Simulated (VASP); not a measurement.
# TlBiS₂: electron bands

TlBiS₂ in the trigonal space group R3̄m, with a = 4.104 Å and c = 21.872 Å. These bands were taken from an LDA calculation by VASP (a plane-wave cutoff of 350 eV and 8 × 8 × 8 k-points). Dots are the computed points. Zero is the top of the valence band.

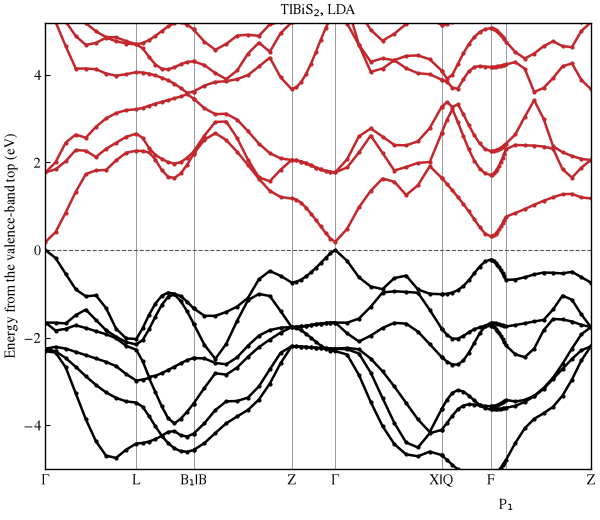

Both band edges lie at Γ on this path. The smallest gap on the path, 0.19 eV, is a vertical one to within 0.01 eV. The run leaves out spin–orbit coupling, which for Bi and Tl splits and shifts bands noticeably.

Measured cost: 93 s on 8 MPI ranks of Intel Xeon Platinum 8259CL at 2.50GHz (Skylake/Cascade Lake), shared host (VASP, SCF and bands, LDA, TlBiS2, 4 atoms, k-mesh 8×8×8, cutoff 350 eV).
